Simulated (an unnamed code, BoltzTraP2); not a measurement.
## Bi2Te3 (Tellurobismuthite): deformation potentials from strained cells

Wanted: volume and shear deformation potentials of Bi2Te3 (Tellurobismuthite), with elastic constants from the same runs.

Main program and level: unnamed code; DFT PBEsol, scalar-relativistic, plane waves, PAW.

Most raw output is cut from this account.

## (1) The starting structure

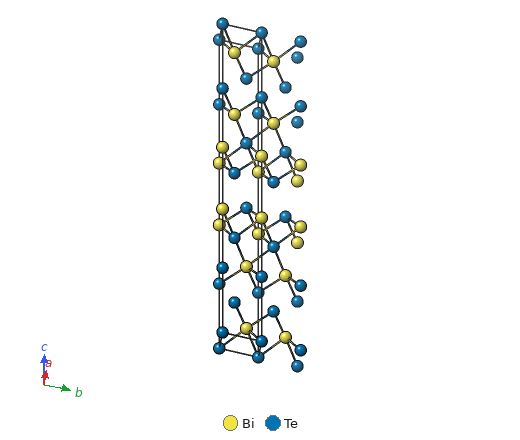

The starting structure, seen from a free direction (bismuth yellow, tellurium blue). 1×2×1 cells are drawn. This picture shows the conventional cell, with its axes. Bonds to atoms that aren't drawn are left out. Some periodic images of atoms are drawn too.

Structure file:

```cif
data_structure
_symmetry_space_group_name_H-M 'R-3m:H'
_symmetry_Int_Tables_number 166
_cell_length_a 4.3860
_cell_length_b 4.3860
_cell_length_c 30.4970
_cell_angle_alpha 90.000
_cell_angle_beta 90.000
_cell_angle_gamma 120.000
_cell_volume 508.07
loop_
_atom_site_label
_atom_site_type_symbol
_atom_site_symmetry_multiplicity
_atom_site_Wyckoff_symbol
_atom_site_fract_x
_atom_site_fract_y
_atom_site_fract_z
_atom_site_occupancy
Bi1 Bi 6 c 0.33333 0.66667 0.06667 1
Te1 Te 3 a 0.00000 0.00000 0.00000 1
Te2 Te 6 c 0.00000 0.00000 0.20950 1
```

## (2) Run at the given cell

The cell keeps its given size, so that the results do not carry the functional's error in volume. The ions relax in it.

input.yaml reads:

```yaml
crystal:
  lattice:
    - [2.193, 1.266129, 10.165667]
    - [-2.193, 1.266129, 10.165667]
    - [0.0, -2.532258, 10.165667]
  atoms:
    - { symbol: Bi, position: [0.4, 0.4, 0.4] }
    - { symbol: Bi, position: [0.6, 0.6, 0.6] }
    - { symbol: Te, position: [1.0, 0.0, 0.0] }
    - { symbol: Te, position: [0.2095, 0.2095, 0.2095] }
    - { symbol: Te, position: [0.7905, 0.7905, 0.7905] }
kpoints:
  mp_grid: { grid: [9, 9, 9] }
hamiltonian:
  xc: pbesol
scf:
  occupations: { method: gaussian, width: 0.01 }
output:
  forces: true
  stress: true
  eigenvalues: true
  populations: true
  write_density: true
  write_potential: true
  elf: true
  volumetric_format: npy
relax:
  adjacent_minimum: "off"
  f_tol: 0.001
  max_steps: 60
```

Command:

```bash
$ dft run input.yaml --threads 4 --pin off --max-ram 16384MiB --backend cpu --events-out ev --progress --plain --runs-dir out
```

Run time: 50 s. Hardware: 4 threads of Arm Neoverse V2, shared host; peak memory 0.85 GiB.

Relaxation path:

| step | energy less that of the first step (eV) | largest force component (eV/Å) |
| --- | --- | --- |
| 1 | 0.0000 | 0.1223 |
| 2 | -0.0030 | 0.0581 |
| 3 | -0.0034 | 0.0026 |
| 4 | -0.0034 | 0.0026 |
| 5 | -0.0034 | 0.0000 |

Forces are held to the 12 operations that the run works with; a distortion that breaks them can't arise in this run.

The atoms that moved most (Å):

```
atom     dx     dy      dz  length
 Te5  0.000  0.000  -0.033   0.033
 Te4  0.000  0.000   0.033   0.033
 Bi1  0.000  0.000  -0.012   0.012
 Bi2  0.000  0.000   0.012   0.012
```

This step gave:

| Item | Value |
| --- | --- |
| free energy | -45189.6571 eV |
| pressure | -0.2650 GPa |
| energy per atom | -9037.9314 eV |
| volume per atom | 33.87 Å³ |
| VBM k | 0, 0, 0 |
| CBM k | 0, 0, 0 |
| gap on the ground-state mesh | 0.2376 eV |
| direct gap on the ground-state mesh | 0.2376 eV |

## (3) Effective masses

The curvature is taken from levels at small steps around each extremum, in 13 directions and at two step lengths.

input.yaml reads:

```yaml
crystal:
  lattice:
    - [2.1929998785, 1.2661290702, 10.165667]
    - [-2.1929998785, 1.2661290702, 10.165667]
    - [0.0, -2.5322581403, 10.165667]
  atoms:
    - { symbol: Bi, position: [0.3996050161, 0.3996050161, 0.3996050161] }
    - { symbol: Bi, position: [0.6003949839, 0.6003949839, 0.6003949839] }
    - { symbol: Te, position: [1.0, 0.0, 0.0] }
    - { symbol: Te, position: [0.2105675297, 0.2105675297, 0.2105675297] }
    - { symbol: Te, position: [0.7894324703, 0.7894324703, 0.7894324703] }
kpoints:
  mp_grid: { grid: [9, 9, 9] }
hamiltonian:
  xc: pbesol
scf:
  occupations: { method: gaussian, width: 0.01 }
  n_extra_bands: 11
output:
  eigenvalues: true
  eigenstates:
    kpoints:
      - [0.0, 0.0, 0.0]
      - [0.002792214, -0.002792214, 0.0]
      - [0.001612086, 0.001612086, -0.003224171]
      - [0.012943329, 0.012943329, 0.012943329]
      - [0.00311431, -0.000834477, -0.002279833]
      - [0.000834477, -0.00311431, 0.002279833]
      - [0.011126709, 0.007177922, 0.009152316]
      - [-0.007177922, -0.011126709, -0.009152316]
      [... 257 more points cut here ...]
checkpoint:
  read: start.run
  write: ck
  compress: false
  write_wavefunctions: false
  write_every: 100000
```

The job ended after 35 s (4 threads; peak memory 1.2 GiB).

This step gave:

- gap: 0.2376 eV
- least direct gap at the extrema: 0.2376 eV

Principal masses from central differences at 0.008 and 0.03 1/Å; none where several bands meet, where no mass tensor could be fitted or where the gap at the point is too small for a parabola. Band extrema:

```
      band           point      k1      k2      k3  valleys in the zone  degeneracy  E - E_VBM (eV)  direct gap there (eV)  m1 (m_e)  m2 (m_e)  m3 (m_e)  DOS mass of one valley (m_e)  conductivity mass (m_e)  non-parabolicity (1/eV)
conduction               Γ       0       0       0                    1           1          0.2376                 0.2376    0.0696    0.0696     0.129                        0.0855                   0.0822                      3.4
conduction   (0.3,0.4,0.4)  0.2983  0.3995  0.3995                    6           1          0.4754                 0.6119    0.0639    0.0909     0.298                          0.12                      0.1                      3.5
conduction               L       0       0    -0.5                    3           1          0.5731                  1.087    0.0646     0.107      1.91                         0.236                    0.118                      1.4
   valence               Γ       0       0       0                    1           1               0                 0.2376    0.0618    0.0618     0.138                        0.0808                   0.0758                      3.4
   valence  (0.32,0.4,0.4)  0.3162  0.3974  0.3974                    6           1         -0.1032                 0.6083    0.0946     0.116      0.24                         0.138                    0.129                      2.2
```

The refined gap is 0.238 eV, within a few meV of the value on the ground-state mesh. Spin–orbit coupling is left out, and with these heavy atoms it can move the edges and change the masses.

## (4) Strained cell: uniform, +0.5 %

Uniform scaling of the cell gives the volume potentials and the stiffness against it.

The cell differs from the one that the last finished run ended in (a 10.476 → 10.529 Å, b 10.476 → 10.529 Å, c 10.476 → 10.529 Å).

input.yaml reads:

```yaml
crystal:
  lattice:
    - [2.2039648779, 1.2724597155, 10.216495335]
    - [-2.2039648779, 1.2724597155, 10.216495335]
    - [0.0, -2.544919431, 10.216495335]
  atoms:
    - { symbol: Bi, position: [0.3996050161, 0.3996050161, 0.3996050161] }
    - { symbol: Bi, position: [0.6003949839, 0.6003949839, 0.6003949839] }
    - { symbol: Te, position: [1.0, 0.0, 0.0] }
    - { symbol: Te, position: [0.2105675297, 0.2105675297, 0.2105675297] }
    - { symbol: Te, position: [0.7894324703, 0.7894324703, 0.7894324703] }
kpoints:
  mp_grid: { grid: [9, 9, 9] }
hamiltonian:
  xc: pbesol
scf:
  occupations: { method: gaussian, width: 0.01 }
  n_extra_bands: 7
output:
  forces: true
  stress: true
  eigenvalues: true
  eigenstates:
    kpoints:
      - [0.0, 0.0, 0.0]
      - [-0.298322902, -0.399506957, -0.399506957]
      - [-0.399506957, -0.298322902, -0.399506957]
      - [-0.399506957, -0.399506957, -0.298322902]
      - [0.0, 0.0, 0.5]
      - [0.0, 0.5, 0.0]
      - [0.5, 0.0, 0.0]
      - [0.0, 0.0, 0.0]
  write_potential: true
  volumetric_format: npy
relax:
  adjacent_minimum: "off"
  f_tol: 0.002
  max_steps: 30
```

Elapsed: 40 s, on 4 threads; peak memory 0.83 GiB; 2.6 min of CPU time.

The steps of the relaxation:

```
step  energy less that of the first step (eV)  largest force component (eV/Å)
   1                                   0.0000                          0.0957
   2                                  -0.0020                          0.0413
   3                                  -0.0022                          0.0028
   4                                  -0.0022                          0.0001
```

The run keeps the 12 symmetry operations that it works with, so distortions that break them were not tested.

The atoms that moved most (Å):

| atom | dx | dy | dz | length |
| --- | --- | --- | --- | --- |
| Te4 | 0.000 | 0.000 | 0.028 | 0.028 |
| Te5 | 0.000 | 0.000 | -0.028 | 0.028 |
| Bi2 | 0.000 | 0.000 | 0.011 | 0.011 |
| Bi1 | 0.000 | 0.000 | -0.011 | 0.011 |

Final coordinates:

```xyz
5
Lattice="2.2040 1.2725 10.2165 -2.2040 1.2725 10.2165 0.0000 -2.5449 10.2165" Properties=species:S:1:pos:R:3 pbc="T T T"
Bi    0.0000    0.0000   12.2367
Bi    0.0000    0.0000   18.4128
Te    2.2040    1.2725   10.2165
Te    0.0000    0.0000    6.4815
Te    0.0000    0.0000   24.1680
```

From the run's Fermi level; bands 1 to 39 are filled. Levels at the listed points:

```
     k1       k2       k3  band 37 (eV)  band 38 (eV)  band 39 (eV)  band 40 (eV)  band 41 (eV)  band 42 (eV)
      0        0        0       -0.9518       -0.9518       -0.1252        0.1252        0.6174        0.6174
-0.2983  -0.3995  -0.3995       -0.8782       -0.6476       -0.2407        0.3715        0.7833        0.8503
-0.3995  -0.2983  -0.3995       -0.8782       -0.6476       -0.2407        0.3715        0.7833        0.8503
-0.3995  -0.3995  -0.2983       -0.8782       -0.6476       -0.2407        0.3715        0.7833        0.8503
      0        0      0.5        -2.319       -0.9934       -0.6271        0.4991         1.107         2.677
      0      0.5        0        -2.319       -0.9934       -0.6271        0.4991         1.107         2.677
    0.5        0        0        -2.319       -0.9934       -0.6271        0.4991         1.107         2.677
      0        0        0       -0.9518       -0.9518       -0.1252        0.1252        0.6174        0.6174
```

The pressure is -0.73 GPa.

From the first step to the last the energy fell by 0.002 eV, and the largest move was 0.028 Å (Te4 and 1 other atom alike).

## (5) Strained cell: uniform, -0.5 %

The same strain reversed: the difference of the two runs gives the linear term.

The cell differs from the one that the last finished run ended in (a 10.529 → 10.424 Å, b 10.529 → 10.424 Å, c 10.529 → 10.424 Å).

input.yaml: that of step 4 with these lines changed.

```diff
@@ -2,5 +2,5 @@
   lattice:
-    - [2.2039648779, 1.2724597155, 10.216495335]
-    - [-2.2039648779, 1.2724597155, 10.216495335]
-    - [0.0, -2.544919431, 10.216495335]
+    - [2.1820348791, 1.2597984248, 10.114838665]
+    - [-2.1820348791, 1.2597984248, 10.114838665]
+    - [0.0, -2.5195968496, 10.114838665]
   atoms:
```

Run time: 40 s. Hardware: 4 threads; peak memory 0.83 GiB.

Step by step:

```csv
step,energy less that of the first step (eV),largest force component (eV/Å)
1,0.0000,0.1001
2,-0.0019,0.0448
3,-0.0022,0.0040
4,-0.0022,0.0001
```

Forces are held to the 12 operations that the run works with; a distortion that breaks them can't arise in this run.

The atoms that moved most (Å):

| atom | dx | dy | dz | length |
| --- | --- | --- | --- | --- |
| Te5 | 0.000 | 0.000 | 0.025 | 0.025 |
| Te4 | 0.000 | 0.000 | -0.025 | 0.025 |
| Bi1 | 0.000 | 0.000 | 0.009 | 0.009 |
| Bi2 | 0.000 | 0.000 | -0.009 | 0.009 |

The relaxed structure:

```
Bi Te
1.0
     2.18203    1.25980   10.11484
    -2.18203    1.25980   10.11484
     0.00000   -2.51960   10.11484
Bi Te
2 3
Direct
  0.39992 0.39992 0.39992
  0.60008 0.60008 0.60008
  0.00000 0.00000 0.00000
  0.20973 0.20973 0.20973
  0.79027 0.79027 0.79027
```

From the run's Fermi level; bands 1 to 39 are filled. Levels at the listed points:

```csv
k1,k2,k3,band 37 (eV),band 38 (eV),band 39 (eV),band 40 (eV),band 41 (eV),band 42 (eV)
0,0,0,-1.006,-1.006,-0.1134,0.1134,0.5105,0.5105
-0.2983,-0.3995,-0.3995,-0.9326,-0.6752,-0.2698,0.343,0.6761,0.783
-0.3995,-0.2983,-0.3995,-0.9326,-0.6752,-0.2698,0.343,0.6761,0.783
-0.3995,-0.3995,-0.2983,-0.9326,-0.6752,-0.2698,0.343,0.6761,0.783
0,0,0.5,-2.591,-1.057,-0.6381,0.4125,0.9328,2.605
0,0.5,0,-2.591,-1.057,-0.6381,0.4125,0.9328,2.605
0.5,0,0,-2.591,-1.057,-0.6381,0.4125,0.9328,2.605
0,0,0,-1.006,-1.006,-0.1134,0.1134,0.5105,0.5105
```

The pressure is 0.27 GPa.

## (6) Strained cell: along x, +0.5 %

A stretch along x gives the potentials and stresses for that axis.

The cell differs from the one that the last finished run ended in (a 10.424 → 10.479 Å, b 10.424 → 10.479 Å, c 10.424 → 10.476 Å).

input.yaml: that of step 5 with these lines changed.

```diff
@@ -2,5 +2,5 @@
   lattice:
-    - [2.1820348791, 1.2597984248, 10.114838665]
-    - [-2.1820348791, 1.2597984248, 10.114838665]
-    - [0.0, -2.5195968496, 10.114838665]
+    - [2.2039648779, 1.2661290702, 10.165667]
+    - [-2.2039648779, 1.2661290702, 10.165667]
+    - [0.0, -2.5322581403, 10.165667]
   atoms:
```

The job ended after 93 s (4 threads; peak memory 1.3 GiB; 6 min of CPU time).

Step by step:

| step | energy less that of the first step (eV) | largest force component (eV/Å) |
| --- | --- | --- |
| 1 | 0.0000 | 0.0261 |
| 2 | -0.0002 | 0.0140 |
| 3 | -0.0002 | 0.0015 |
| 4 | -0.0002 | 0.0015 |

The run keeps the 4 symmetry operations that it works with, so distortions that break them were not tested.

The relaxed structure:

```cif
data_structure
_symmetry_space_group_name_H-M 'P 1'
_symmetry_Int_Tables_number 1
_cell_length_a 10.4786
_cell_length_b 10.4786
_cell_length_c 10.4763
_cell_angle_alpha 24.194
_cell_angle_beta 24.194
_cell_angle_gamma 24.283
_cell_volume 170.20
loop_
_atom_site_label
_atom_site_type_symbol
_atom_site_fract_x
_atom_site_fract_y
_atom_site_fract_z
_atom_site_occupancy
Bi1 Bi 0.39986 0.39986 0.39886 1
Bi2 Bi 0.60014 0.60014 0.60114 1
Te3 Te 0.00000 0.00000 0.00000 1
Te4 Te 0.20998 0.20998 0.21241 1
Te5 Te 0.79002 0.79002 0.78759 1
```

From the run's Fermi level; bands 1 to 39 are filled. Levels at the listed points:

| k1 | k2 | k3 | band 37 (eV) | band 38 (eV) | band 39 (eV) | band 40 (eV) | band 41 (eV) | band 42 (eV) |
| --- | --- | --- | --- | --- | --- | --- | --- | --- |
| 0 | 0 | 0 | -0.982 | -0.956 | -0.1157 | 0.1157 | 0.5717 | 0.5868 |
| -0.2983 | -0.3995 | -0.3995 | -0.8886 | -0.6614 | -0.2409 | 0.3651 | 0.7491 | 0.8175 |
| -0.3995 | -0.2983 | -0.3995 | -0.8886 | -0.6614 | -0.2409 | 0.3651 | 0.7491 | 0.8175 |
| -0.3995 | -0.3995 | -0.2983 | -0.908 | -0.6412 | -0.254 | 0.3472 | 0.738 | 0.8405 |
| 0 | 0 | 0.5 | -2.408 | -1.027 | -0.6431 | 0.4457 | 1.032 | 2.647 |
| 0 | 0.5 | 0 | -2.4 | -0.9977 | -0.609 | 0.4868 | 1.059 | 2.677 |
| 0.5 | 0 | 0 | -2.4 | -0.9977 | -0.609 | 0.4868 | 1.059 | 2.677 |
| 0 | 0 | 0 | -0.982 | -0.956 | -0.1157 | 0.1157 | 0.5717 | 0.5868 |

First to last step the energy falls by 0.000 eV; the largest move, 0.009 Å, is that of Te4 and 1 other atom alike.

## (7) Strained cell: along x, -0.5 %

The opposite sign, so that central differences cancel the even orders.

The cell differs from the one that the last finished run ended in (γ 24.3 → 24.0°; other edges change by under 0.2 %).

input.yaml: that of step 6 with these lines changed.

```diff
@@ -2,4 +2,4 @@
   lattice:
-    - [2.2039648779, 1.2661290702, 10.165667]
-    - [-2.2039648779, 1.2661290702, 10.165667]
+    - [2.1820348791, 1.2661290702, 10.165667]
+    - [-2.1820348791, 1.2661290702, 10.165667]
     - [0.0, -2.5322581403, 10.165667]
```

It took 75 s on 4 threads; peak memory 1.3 GiB; 5 min of CPU time.

Step by step:

```
step  energy less that of the first step (eV)  largest force component (eV/Å)
   1                                   0.0000                          0.0269
   2                                  -0.0002                          0.0146
   3                                  -0.0002                          0.0014
```

The run keeps the 4 symmetry operations that it works with, so distortions that break them were not tested.

Final coordinates:

```xyz
5
Lattice="2.1820 1.2661 10.1657 -2.1820 1.2661 10.1657 0.0000 -2.5323 10.1657" Properties=species:S:1:pos:R:3 pbc="T T T"
Bi    0.0000   -0.0025   12.1891
Bi    0.0000    0.0025   18.3079
Te    2.1820    1.2661   10.1657
Te    0.0000    0.0061    6.4150
Te    0.0000   -0.0061   24.0820
```

From the run's Fermi level; bands 1 to 39 are filled. Levels at the listed points:

| k1 | k2 | k3 | band 37 (eV) | band 38 (eV) | band 39 (eV) | band 40 (eV) | band 41 (eV) | band 42 (eV) |
| --- | --- | --- | --- | --- | --- | --- | --- | --- |
| 0 | 0 | 0 | -1.002 | -0.974 | -0.1201 | 0.1201 | 0.5429 | 0.5565 |
| -0.2983 | -0.3995 | -0.3995 | -0.9235 | -0.661 | -0.2686 | 0.3472 | 0.7109 | 0.8155 |
| -0.3995 | -0.2983 | -0.3995 | -0.9235 | -0.661 | -0.2686 | 0.3472 | 0.7109 | 0.8155 |
| -0.3995 | -0.3995 | -0.2983 | -0.9017 | -0.6841 | -0.2546 | 0.3666 | 0.7215 | 0.7926 |
| 0 | 0 | 0.5 | -2.504 | -1.023 | -0.6221 | 0.4639 | 1.007 | 2.632 |
| 0 | 0.5 | 0 | -2.513 | -1.054 | -0.6568 | 0.4217 | 0.9786 | 2.615 |
| 0.5 | 0 | 0 | -2.513 | -1.054 | -0.6568 | 0.4217 | 0.9786 | 2.615 |
| 0 | 0 | 0 | -1.002 | -0.974 | -0.1201 | 0.1201 | 0.5429 | 0.5565 |

First to last step the energy falls by 0.000 eV; the largest move, 0.009 Å, is that of Te5 and 1 other atom alike.

## (8) Strained cell: along z, +0.5 %

A stretch along z gives the potentials and stresses for that axis.

The cell differs from the one that the last finished run ended in (a 10.474 → 10.526 Å, b 10.474 → 10.526 Å, c 10.476 → 10.526 Å).

input.yaml: that of step 7 with these lines changed.

```diff
@@ -2,5 +2,5 @@
   lattice:
-    - [2.1820348791, 1.2661290702, 10.165667]
-    - [-2.1820348791, 1.2661290702, 10.165667]
-    - [0.0, -2.5322581403, 10.165667]
+    - [2.1929998785, 1.2661290702, 10.216495335]
+    - [-2.1929998785, 1.2661290702, 10.216495335]
+    - [0.0, -2.5322581403, 10.216495335]
   atoms:
```

Wall time 40 s (4 threads); peak memory 0.83 GiB; 2.6 min of CPU time.

From the run's Fermi level; bands 1 to 39 are filled. Levels at the listed points:

```
     k1       k2       k3  band 37 (eV)  band 38 (eV)  band 39 (eV)  band 40 (eV)  band 41 (eV)  band 42 (eV)
      0        0        0       -0.9703       -0.9703       -0.1298        0.1298        0.5877        0.5877
-0.2983  -0.3995  -0.3995        -0.899       -0.6613       -0.2594         0.366        0.7522        0.8333
-0.3995  -0.2983  -0.3995        -0.899       -0.6613       -0.2594         0.366        0.7522        0.8333
-0.3995  -0.3995  -0.2983        -0.899       -0.6613       -0.2594         0.366        0.7522        0.8333
      0        0      0.5        -2.427        -1.029       -0.6519        0.4616         1.045         2.623
      0      0.5        0        -2.427        -1.029       -0.6519        0.4616         1.045         2.623
    0.5        0        0        -2.427        -1.029       -0.6519        0.4616         1.045         2.623
      0        0        0       -0.9703       -0.9703       -0.1298        0.1298        0.5877        0.5877
```

(Continued in part 2 of 2.)

[Launcher and loader lines and one remark on files are left out of these logs.]

[Logs are printed without paths, hosts, clocks, repeated set-up lines and the standing remarks that a program may print on its own settings, such as how far it seeks lower states.]

[Hosts, paths, dates, database ids (printed as entryN), source tags and the programs' standing remarks are cut or masked in the printed files.]
